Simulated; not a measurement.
# Ti$_{6}$O: geometry relaxation (part 1 of 2)

System: Ti$_{6}$O (7 atoms in the cell).
Method: DFT PBE+U, scalar-relativistic, plane waves, PAW, Ueff = 4 eV on Ti d, no spin polarisation.

The structure derives from an entry of the Crystallography Open Database. It belongs to a series of runs on one base structure; here: cell and atoms relaxed tightly for response. Figures and captions count atoms from 1; the log counts them from 0 in places.

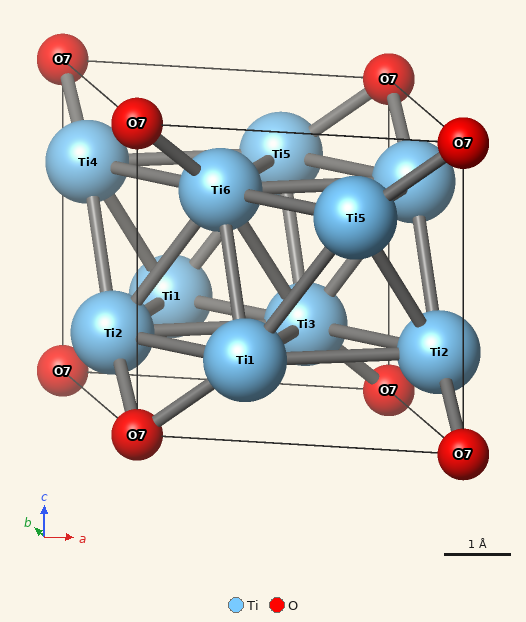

*The starting structure (ball-and-stick view of the cell of the calculation, seen slightly off an axis; atoms are numbered from 1 in the order of the input).*

Summary

```json
{"quantity": "outcome", "value": "converged"}
{"quantity": "space group (tolerance 0.01 Å)", "value": "P-31m (162)"}
{"quantity": "electrons treated", "value": "78"}
{"quantity": "free energy", "value": "−15544.3270 eV"}
{"quantity": "Fermi energy", "value": "13.532 eV"}
{"quantity": "gap on the k-point mesh", "value": "none (metallic)"}
{"quantity": "pressure", "value": "0.00 GPa"}
{"quantity": "final volume", "value": "112.46 Å³"}
{"quantity": "largest force (length of the vector) at the end", "value": "0.001 eV/Å"}
{"quantity": "final cell", "value": "a = 5.187 Å, b = 5.187 Å, c = 4.826 Å, α = 90.00°, β = 90.00°, γ = 120.00°"}
{"quantity": "hardware", "value": "4 threads of Intel Xeon (Sapphire Rapids), 32 GiB of memory available, shared host"}
{"quantity": "wall time", "value": "84 s (CPU time 5.3 min)"}
{"quantity": "peak memory", "value": "1.4 GiB"}
```

Notes

Results for this metal are sensitive to the k-point mesh.

Input
```yaml
crystal:
  lattice:
    - [5.1833572937, 0.0, 0.0]
    - [-2.5916786469, 4.4889190932, 0.0]
    - [0.0, 0.0, 4.8095023524]
  atoms:
    - { symbol: Ti, position: [0.3309041996, 0.0, 0.2603932132] }
    - { symbol: Ti, position: [0.0, 0.3309041996, 0.2603932132] }
    - { symbol: Ti, position: [0.6690958004, 0.6690958004, 0.2603932132] }
    - { symbol: Ti, position: [0.0, 0.6690958004, 0.7396067868] }
    - { symbol: Ti, position: [0.6690958004, 0.0, 0.7396067868] }
    - { symbol: Ti, position: [0.3309041996, 0.3309041996, 0.7396067868] }
    - { symbol: O, position: [0.0, 0.0, 0.0] }
basis:
  ecutwfc: 420
kpoints:
  mp_grid: { grid: [12, 12, 8] }
hamiltonian:
  xc: pbe
  hubbard: { sites: [{ species: Ti, l: d, u_eff: 4.0 }] }
scf:
  occupations: { method: fermi_dirac, width: 0.15 }
output:
  forces: true
  stress: true
  eigenvalues: true
  write_density: true
  write_potential: true
  elf: true
  volumetric_format: npy
relax:
  adjacent_minimum: "off"
  f_tol: 0.001
  max_steps: 60
  cell: { stress_tol: 0.01 }
```

Launch command:
```bash
dft run input.yaml --threads 4 --pin off --max-ram 12288MiB --backend cpu --events-out ev --progress --plain --runs-dir out
```

What the program printed
```
Ti: projections on atomic orbitals take those of the free atom [Ne] 3s2 3p6 3d2 4s2, of charge +0.00 (hamiltonian.pseudopotentials.projection_atoms); the dataset's partial waves leave at most 4.1e-7 of an orbital's norm unspanned inside its sphere
O: projections on atomic orbitals take those of the free atom [He] 2s2 2p4, of charge +0.00 (hamiltonian.pseudopotentials.projection_atoms); the dataset's partial waves leave at most 1.9e-8 of an orbital's norm unspanned inside its sphere
band count auto-derived: 49 (N_el = 78.0; filled up to band 39; 47 by the electrons, moments and atoms)
Engine: dft, x86_64-unknown-linux-gnu
Pseudopotentials: kind: paw
Pseudopotential: Ti, paw, valence charge 12, recommended cutoff 420 eV (normal), Ti.paw
Pseudopotential: O, paw, valence charge 6, recommended cutoff 420 eV (normal), O.paw
Functional definition: PBE
  parameter kappa = 0.804
  parameter beta = 0.06672455060314922
  exchange = pbe_x(kappa = kappa, mu = beta*pi^2/3)
  correlation = pbe_c(beta = beta)
Crystal: 7 atoms, lattice volume = 111.906 Å³
Basis set: ecut = 420 eV, 2159 PW (Γ), exchange–correlation on 72×72×72 points (8 copies of the dense FFT grid, shifted against one another)
Bands: 49, of which v1, the nominal top of the filled ones, is band 39 counted from 1 (38 counted from 0)
Symmetry: 12 space group operations
Space group: P-31m (ITA 162), of the structure as read, at distance tolerance 4.8e-5 Å
k-points: 131 of 1152
Non-local potential: Ti, projectors of the file, l = 0: 3, l = 1: 2, l = 2: 3, l = 3: 1
Non-local potential: O, projectors of the file, l = 0: 2, l = 1: 2, l = 2: 1
PAW form: soft (Blöchl's): semilocal exchange-correlation on the pseudo side does not see the compensation charge
PAW one-centre angular grid: Ti, 590 points (default); XC on 64 Gauss nodes
PAW one-centre angular grid: O, 110 points (default); XC on 64 Gauss nodes
Initial density: superposition of atomic densities (chi_scale 0.1, normalization cell, long waves of neutral atoms under a Hubbard term (reshape's long-wave potential 0.07 eV rms, cloud 2.26 Å wide))
Initial wavefunctions: pseudopotential atomic-orbital guess
Functional: x = pbe(κ = 0.804, μ = 0.2195149727645171), c = pbe(β = 0.06672455060314922)
SCF iter   1: F=—  HF=-15548.845471 eV  |F-HF|=—  |Δ(HF+E_count)|=         —  Δρ=1.16e-1  dr2=2.52e1  ethr=3.10e-3  ⟨swp⟩=6.2  Hψ=26722  notcnv=0
preconditioner: auto → Kerker (q_TF=auto, 2.569 Å⁻¹)  [metal: Δε(μ)=0.004 eV  Ē_g=4.552 eV  σ=0.150 eV  W_gap=0.01  n_scr=26 (ndim 8)  ℏωp=19.2 eV  f_vac=0.000  D(μ)=5.91/eV (n_scr^D=70)]
SCF iter   2: F=—  HF=-15545.083372 eV  |F-HF|=—  |Δ(HF+E_count)|=    3.76e0  Δρ=4.11e-2  dr2=3.87e0  ethr=3.10e-3  ⟨swp⟩=4.2  Hψ=14319  notcnv=0
SCF iter   3: F=—  HF=-15544.611464 eV  |F-HF|=—  |Δ(HF+E_count)|=   4.72e-1  Δρ=2.07e-2  dr2=1.53e0  ethr=3.10e-3  ⟨swp⟩=2.2  Hψ=10783  notcnv=0
SCF iter   4: F=—  HF=-15544.332422 eV  |F-HF|=—  |Δ(HF+E_count)|=   2.79e-1  Δρ=7.62e-3  dr2=1.42e-1  ethr=1.97e-3  ⟨swp⟩=2.9  Hψ=10030  notcnv=0
SCF iter   5: F=—  HF=-15544.310292 eV  |F-HF|=—  |Δ(HF+E_count)|=   2.21e-2  Δρ=3.40e-3  dr2=1.02e-2  ethr=1.82e-4  ⟨swp⟩=2.0  Hψ=9438  notcnv=0
SCF iter   6: F=—  HF=-15544.321867 eV  |F-HF|=—  |Δ(HF+E_count)|=   1.16e-2  Δρ=1.54e-3  dr2=1.78e-3  ethr=1.31e-5  ⟨swp⟩=2.3  Hψ=9410  notcnv=0
SCF iter   7: F=—  HF=-15544.324112 eV  |F-HF|=—  |Δ(HF+E_count)|=   2.25e-3  Δρ=6.54e-4  dr2=3.43e-4  ethr=2.28e-6  ⟨swp⟩=2.3  Hψ=12571  notcnv=0
SCF iter   8: F=—  HF=-15544.324328 eV  |F-HF|=—  |Δ(HF+E_count)|=   2.16e-4  Δρ=2.15e-4  dr2=4.98e-5  ethr=4.40e-7  ⟨swp⟩=2.2  Hψ=12466  notcnv=0
SCF iter   9: F=—  HF=-15544.324344 eV  |F-HF|=—  |Δ(HF+E_count)|=   1.57e-5  Δρ=9.78e-5  dr2=6.48e-6  ethr=6.38e-8  ⟨swp⟩=2.0  Hψ=11620  notcnv=0
SCF iter  10: F=—  HF=-15544.324350 eV  |F-HF|=—  |Δ(HF+E_count)|=   6.86e-6  Δρ=4.56e-5  dr2=1.25e-6  ethr=8.30e-9  ⟨swp⟩=2.1  Hψ=11701  notcnv=0
SCF iter  11: F=—  HF=-15544.324353 eV  |F-HF|=—  |Δ(HF+E_count)|=   2.42e-6  Δρ=2.85e-5  dr2=5.54e-7  ethr=1.61e-9  ⟨swp⟩=2.6  Hψ=11897  notcnv=0
SCF iter  12: F=—  HF=-15544.324354 eV  |F-HF|=—  |Δ(HF+E_count)|=   6.06e-7  Δρ=2.33e-5  dr2=3.92e-7  ethr=7.11e-10  ⟨swp⟩=3.0  Hψ=14721  notcnv=0
SCF iter  13: F=-15544.324354 eV  HF=-15544.324354 eV  |F-HF|=9.87e-9  |Δ(HF+E_count)|=   3.21e-7  Δρ=4.51e-6  dr2=2.25e-8  ethr=1.28e-10  ⟨swp⟩=9.8  Hψ=48199  notcnv=0
SCF 1 converged in 13 iterations: F = -15544.324354 eV  dr2 = 2.25e-8
  greatest PAW one-centre occupation: 0.999 electrons in one spin orbital (limit 2), on the Ti atom at site 5 (counted from 0), in its partial waves of l = 0
relax step   1: F+E_penalty+E_count = -15544.32435382 eV  Δ(F+E_penalty+E_count) = +0.000e0 eV  max|allowed force component| = 6.692e-2 eV/Å  Δτ_max = 0.0000 Å  P = +0.566 GPa  Ω = 111.906 Å³  (13 SCF iters, dr2 threshold 1.00e-7 eV, accepted)
Crystal: 7 atoms, lattice volume = 113.376 Å³
Basis set: ecut = 420 eV, 2183 PW (Γ), exchange–correlation on 72×72×72 points (8 copies of the dense FFT grid, shifted against one another)
Initial density: handed on by an earlier stage of this run
Initial wavefunctions: those handed on with the density
iter 1 solved again at ethr=3.10e-5 eV; its pass at ethr=3.10e-3 eV (dr2=2.42e-2 eV) is discarded
SCF iter   1: F=—  HF=-15544.327137 eV  |F-HF|=—  |Δ(HF+E_count)|=         —  Δρ=2.76e-3  dr2=2.36e-2  ethr=3.10e-5  ⟨swp⟩=1.1  Hψ=30166  notcnv=0
preconditioner: auto → Kerker (q_TF=auto, 2.563 Å⁻¹)  [metal: Δε(μ)=0.001 eV  Ē_g=3.785 eV  σ=0.150 eV  W_gap=0.00  n_scr=26 (ndim 8)  ℏωp=18.5 eV  f_vac=0.000  D(μ)=6.81/eV (n_scr^D=70)]
SCF iter   2: F=—  HF=-15544.324117 eV  |F-HF|=—  |Δ(HF+E_count)|=   3.02e-3  Δρ=1.60e-3  dr2=9.58e-3  ethr=3.02e-5  ⟨swp⟩=1.9  Hψ=6594  notcnv=0
SCF iter   3: F=—  HF=-15544.322172 eV  |F-HF|=—  |Δ(HF+E_count)|=   1.95e-3  Δρ=9.10e-4  dr2=1.38e-3  ethr=1.23e-5  ⟨swp⟩=2.0  Hψ=8239  notcnv=0
SCF iter   4: F=—  HF=-15544.321915 eV  |F-HF|=—  |Δ(HF+E_count)|=   2.57e-4  Δρ=2.73e-4  dr2=4.61e-5  ethr=1.77e-6  ⟨swp⟩=2.0  Hψ=8396  notcnv=0
SCF iter   5: F=—  HF=-15544.321944 eV  |F-HF|=—  |Δ(HF+E_count)|=   2.89e-5  Δρ=1.13e-4  dr2=9.53e-6  ethr=5.91e-8  ⟨swp⟩=2.0  Hψ=9323  notcnv=0
SCF iter   6: F=—  HF=-15544.321952 eV  |F-HF|=—  |Δ(HF+E_count)|=   7.84e-6  Δρ=4.29e-5  dr2=1.68e-6  ethr=1.22e-8  ⟨swp⟩=2.3  Hψ=12717  notcnv=0
SCF iter   7: F=-15544.321953 eV  HF=-15544.321953 eV  |F-HF|=5.76e-8  |Δ(HF+E_count)|=   1.65e-6  Δρ=2.24e-5  dr2=4.95e-7  ethr=8.97e-10  ⟨swp⟩=11.3  Hψ=47384  notcnv=0
SCF 2 converged in 7 iterations: F = -15544.321953 eV  dr2 = 4.95e-7
  Residual-converged pass: ⟨swp⟩=1.0  Hψ=6948  notcnv=0  max |occ|·‖R‖ = 7.1e-9 eV (tolerance 1.0e-8 eV)  dr2=4.95e-7  dr2_onsite=3.03e-7  max |Δocc| = 2.1e-10
  greatest PAW one-centre occupation: 0.999 electrons in one spin orbital (limit 2), on the Ti atom at site 4 (counted from 0), in its partial waves of l = 0
relax step   2: F+E_penalty+E_count = -15544.32195324 eV  Δ(F+E_penalty+E_count) = +2.401e-3 eV  max|allowed force component| = 4.778e-2 eV/Å  Δτ_max = 0.0110 Å  P = -0.870 GPa  Ω = 113.376 Å³  energy of the carried Pulay correction = -1.117e-3 eV  (7 SCF iters, dr2 threshold 7.00e-7 eV, rejected (line search))
Crystal: 7 atoms, lattice volume = 112.472 Å³
Basis set: ecut = 420 eV, 2171 PW (Γ), exchange–correlation on 72×72×72 points (8 copies of the dense FFT grid, shifted against one another)
iter 1 solved again at ethr=6.69e-6 eV; its pass at ethr=3.10e-3 eV (dr2=5.22e-3 eV) is discarded
SCF iter   1: F=—  HF=-15544.327647 eV  |F-HF|=—  |Δ(HF+E_count)|=         —  Δρ=1.34e-3  dr2=5.02e-3  ethr=6.69e-6  ⟨swp⟩=2.8  Hψ=32000  notcnv=0
preconditioner: auto → Kerker (q_TF=auto, 2.567 Å⁻¹)  [metal: Δε(μ)=0.003 eV  Ē_g=3.786 eV  σ=0.150 eV  W_gap=0.01  n_scr=26 (ndim 8)  ℏωp=18.5 eV  f_vac=0.000  D(μ)=6.69/eV (n_scr^D=70)]
SCF iter   2: F=—  HF=-15544.326988 eV  |F-HF|=—  |Δ(HF+E_count)|=   6.58e-4  Δρ=7.37e-4  dr2=1.87e-3  ethr=6.44e-6  ⟨swp⟩=2.0  Hψ=6817  notcnv=0
SCF iter   3: F=—  HF=-15544.326605 eV  |F-HF|=—  |Δ(HF+E_count)|=   3.83e-4  Δρ=4.27e-4  dr2=3.89e-4  ethr=2.40e-6  ⟨swp⟩=2.0  Hψ=8379  notcnv=0
SCF iter   4: F=—  HF=-15544.326525 eV  |F-HF|=—  |Δ(HF+E_count)|=   8.08e-5  Δρ=1.39e-4  dr2=1.41e-5  ethr=4.99e-7  ⟨swp⟩=2.0  Hψ=8405  notcnv=0
SCF iter   5: F=—  HF=-15544.326530 eV  |F-HF|=—  |Δ(HF+E_count)|=   5.93e-6  Δρ=5.68e-5  dr2=2.88e-6  ethr=1.80e-8  ⟨swp⟩=2.8  Hψ=12441  notcnv=0
SCF iter   6: F=—  HF=-15544.326532 eV  |F-HF|=—  |Δ(HF+E_count)|=   1.73e-6  Δρ=1.89e-5  dr2=2.61e-7  ethr=3.69e-9  ⟨swp⟩=3.0  Hψ=13146  notcnv=0
SCF iter   7: F=—  HF=-15544.326533 eV  |F-HF|=—  |Δ(HF+E_count)|=   3.00e-7  Δρ=8.61e-6  dr2=6.16e-8  ethr=3.35e-10  ⟨swp⟩=3.2  Hψ=14672  notcnv=0
SCF iter   8: F=—  HF=-15544.326533 eV  |F-HF|=—  |Δ(HF+E_count)|=   9.11e-8  Δρ=4.28e-6  dr2=2.06e-8  ethr=7.90e-11  ⟨swp⟩=3.0  Hψ=13431  notcnv=0
SCF iter   9: F=—  HF=-15544.326533 eV  |F-HF|=—  |Δ(HF+E_count)|=   1.59e-8  Δρ=1.87e-6  dr2=2.35e-9  ethr=2.64e-11  ⟨swp⟩=2.5  Hψ=11122  notcnv=0
SCF iter  10: F=—  HF=-15544.326533 eV  |F-HF|=—  |Δ(HF+E_count)|=   2.32e-9  Δρ=7.49e-7  dr2=3.03e-10  ethr=3.02e-12  ⟨swp⟩=2.5  Hψ=12332  notcnv=0
SCF iter  11: F=—  HF=-15544.326533 eV  |F-HF|=—  |Δ(HF+E_count)|=  5.51e-10  Δρ=3.11e-7  dr2=8.09e-11  ethr=1.00e-12  ⟨swp⟩=3.0  Hψ=13788  notcnv=0
SCF iter  12: F=—  HF=-15544.326533 eV  |F-HF|=—  |Δ(HF+E_count)|=  7.09e-11  Δρ=2.50e-7  dr2=4.37e-11  ethr=1.00e-12  ⟨swp⟩=2.0  Hψ=8205  notcnv=0
SCF iter  13: F=—  HF=-15544.326533 eV  |F-HF|=—  |Δ(HF+E_count)|=  7.28e-12  Δρ=9.72e-8  dr2=1.16e-11  ethr=1.00e-12  ⟨swp⟩=2.0  Hψ=6824  notcnv=0
SCF iter  14: F=-15544.326533 eV  HF=-15544.326533 eV  |F-HF|=7.28e-12  |Δ(HF+E_count)|=  1.09e-11  Δρ=2.59e-8  dr2=8.43e-13  ethr=1.00e-12  ⟨swp⟩=4.1  Hψ=24943  notcnv=0
SCF 3 converged in 14 iterations: F = -15544.326533 eV  dr2 = 8.43e-13
relax step   3: F+E_penalty+E_count = -15544.32653262 eV  Δ(F+E_penalty+E_count) = -2.179e-3 eV  max|allowed force component| = 6.287e-3 eV/Å  Δτ_max = 0.0065 Å  P = -0.024 GPa  Ω = 112.472 Å³  energy of the carried Pulay correction = -4.322e-4 eV  (14 SCF iters, accepted)
Crystal: 7 atoms, lattice volume = 112.481 Å³
iter 1 solved again at ethr=1.16e-8 eV; its pass at ethr=3.10e-3 eV (dr2=9.05e-6 eV) is discarded
SCF iter   1: F=—  HF=-15544.326547 eV  |F-HF|=—  |Δ(HF+E_count)|=         —  Δρ=8.34e-5  dr2=9.41e-6  ethr=1.16e-8  ⟨swp⟩=2.7  Hψ=30177  notcnv=0
preconditioner: auto → Kerker (q_TF=auto, 2.567 Å⁻¹)  [metal: Δε(μ)=0.005 eV  Ē_g=3.792 eV  σ=0.150 eV  W_gap=0.01  n_scr=26 (ndim 8)  ℏωp=18.5 eV  f_vac=0.000  D(μ)=6.68/eV (n_scr^D=70)]
SCF iter   2: F=—  HF=-15544.326547 eV  |F-HF|=—  |Δ(HF+E_count)|=   7.43e-8  Δρ=5.06e-5  dr2=4.19e-6  ethr=1.16e-8  ⟨swp⟩=2.0  Hψ=6842  notcnv=0
SCF iter   3: F=—  HF=-15544.326547 eV  |F-HF|=—  |Δ(HF+E_count)|=   5.41e-8  Δρ=3.34e-5  dr2=1.49e-6  ethr=5.37e-9  ⟨swp⟩=2.0  Hψ=8475  notcnv=0
SCF iter   4: F=—  HF=-15544.326547 eV  |F-HF|=—  |Δ(HF+E_count)|=   3.30e-7  Δρ=7.69e-6  dr2=5.93e-8  ethr=1.91e-9  ⟨swp⟩=2.0  Hψ=8439  notcnv=0
SCF iter   5: F=-15544.326547 eV  HF=-15544.326547 eV  |F-HF|=3.35e-9  |Δ(HF+E_count)|=   3.18e-8  Δρ=3.02e-6  dr2=1.05e-8  ethr=2.79e-11  ⟨swp⟩=7.3  Hψ=35002  notcnv=0
SCF 4 converged in 5 iterations: F = -15544.326547 eV  dr2 = 1.05e-8
relax step   4: F+E_penalty+E_count = -15544.32654684 eV  Δ(F+E_penalty+E_count) = -1.423e-5 eV  max|allowed force component| = 1.380e-3 eV/Å  Δτ_max = 0.0004 Å  P = -0.023 GPa  Ω = 112.481 Å³  energy of the carried Pulay correction = -4.389e-4 eV  (5 SCF iters, dr2 threshold 2.17e-8 eV, accepted)
Crystal: 7 atoms, lattice volume = 112.462 Å³
iter 1 solved again at ethr=1.11e-9 eV; its pass at ethr=3.10e-3 eV (dr2=8.70e-7 eV) is discarded
SCF iter   1: F=—  HF=-15544.326564 eV  |F-HF|=—  |Δ(HF+E_count)|=         —  Δρ=2.06e-5  dr2=8.71e-7  ethr=1.11e-9  ⟨swp⟩=2.6  Hψ=31001  notcnv=0
preconditioner: auto → Kerker (q_TF=auto, 2.567 Å⁻¹)  [metal: Δε(μ)=0.002 eV  Ē_g=3.792 eV  σ=0.150 eV  W_gap=0.00  n_scr=26 (ndim 8)  ℏωp=18.5 eV  f_vac=0.000  D(μ)=6.68/eV (n_scr^D=70)]
SCF iter   2: F=—  HF=-15544.326564 eV  |F-HF|=—  |Δ(HF+E_count)|=   7.91e-8  Δρ=1.24e-5  dr2=3.96e-7  ethr=1.11e-9  ⟨swp⟩=1.2  Hψ=6457  notcnv=0
SCF iter   3: F=—  HF=-15544.326564 eV  |F-HF|=—  |Δ(HF+E_count)|=   5.70e-8  Δρ=4.55e-6  dr2=3.42e-8  ethr=5.08e-10  ⟨swp⟩=2.0  Hψ=8089  notcnv=0
SCF iter   4: F=—  HF=-15544.326564 eV  |F-HF|=—  |Δ(HF+E_count)|=   6.33e-9  Δρ=1.99e-6  dr2=3.00e-9  ethr=4.38e-11  ⟨swp⟩=2.0  Hψ=9005  notcnv=0
SCF iter   5: F=-15544.326564 eV  HF=-15544.326564 eV  |F-HF|=4.84e-10  |Δ(HF+E_count)|=   1.11e-9  Δρ=1.10e-6  dr2=1.19e-9  ethr=2.49e-12  ⟨swp⟩=6.7  Hψ=31712  notcnv=0
SCF 5 converged in 5 iterations: F = -15544.326564 eV  dr2 = 1.19e-9
relax step   5: F+E_penalty+E_count = -15544.32656374 eV  Δ(F+E_penalty+E_count) = -1.690e-5 eV  max|allowed force component| = 4.866e-4 eV/Å  Δτ_max = 0.0001 Å  P = -0.003 GPa  Ω = 112.462 Å³  energy of the carried Pulay correction = -4.243e-4 eV  (5 SCF iters, dr2 threshold 1.94e-9 eV, accepted)
Initial wavefunctions: pseudopotential atomic-orbital guess (no wavefunctions were taken with the density)
iter 1 solved again at ethr=6.06e-7 eV; its pass at ethr=3.10e-3 eV (dr2=4.73e-4 eV) is discarded
SCF iter   1: F=—  HF=-15544.326993 eV  |F-HF|=—  |Δ(HF+E_count)|=         —  Δρ=5.90e-5  dr2=1.32e-7  ethr=6.06e-7  ⟨swp⟩=3.7  Hψ=40272  notcnv=0
eigensolver tolerance schedule: the retry pair's looser diagonalisation over-reported the residual by 3586.75 of it (diagonalisation noise at 2.35 of the residual, at the tolerance the schedule requests for it); recorded, not acted on — ethr = c·dr2/N_el stays at c = 1.0e-1
SCF iter   2: F=—  HF=-15544.326998 eV  |F-HF|=—  |Δ(HF+E_count)|=   5.19e-6  Δρ=2.99e-5  dr2=3.61e-8  ethr=1.69e-10  ⟨swp⟩=3.0  Hψ=12161  notcnv=0
SCF iter   3: F=—  HF=-15544.327000 eV  |F-HF|=—  |Δ(HF+E_count)|=   1.92e-6  Δρ=4.44e-6  dr2=2.39e-9  ethr=4.63e-11  ⟨swp⟩=2.0  Hψ=7119  notcnv=0
SCF iter   4: F=—  HF=-15544.327000 eV  |F-HF|=—  |Δ(HF+E_count)|=   3.29e-8  Δρ=4.94e-7  dr2=1.12e-10  ethr=3.07e-12  ⟨swp⟩=2.1  Hψ=8654  notcnv=0
SCF iter   5: F=—  HF=-15544.327000 eV  |F-HF|=—  |Δ(HF+E_count)|=  4.00e-10  Δρ=2.85e-7  dr2=5.33e-11  ethr=1.00e-12  ⟨swp⟩=2.2  Hψ=8666  notcnv=0
SCF iter   6: F=—  HF=-15544.327000 eV  |F-HF|=—  |Δ(HF+E_count)|=  1.07e-10  Δρ=1.49e-7  dr2=1.82e-11  ethr=1.00e-12  ⟨swp⟩=2.2  Hψ=7851  notcnv=0
SCF iter   7: F=—  HF=-15544.327000 eV  |F-HF|=—  |Δ(HF+E_count)|=  2.91e-11  Δρ=8.05e-8  dr2=8.57e-12  ethr=1.00e-12  ⟨swp⟩=1.1  Hψ=6490  notcnv=0
SCF iter   8: F=-15544.327000 eV  HF=-15544.327000 eV  |F-HF|=0.00e0  |Δ(HF+E_count)|=  9.09e-12  Δρ=2.47e-8  dr2=7.33e-13  ethr=1.00e-12  ⟨swp⟩=4.9  Hψ=26887  notcnv=0
SCF 6 converged in 8 iterations: F = -15544.327000 eV  dr2 = 7.33e-13
relax step   6: F+E_penalty+E_count = -15544.32700025 eV  Δ(F+E_penalty+E_count) = -4.365e-4 eV  max|allowed force component| = 4.926e-4 eV/Å  Δτ_max = 0.0000 Å  P = +0.002 GPa  Ω = 112.462 Å³  stress off target by 3.66e-3 GPa  SCF on the basis re-selected at this cell (its energy is not comparable with the rows above)  (8 SCF iters)
```
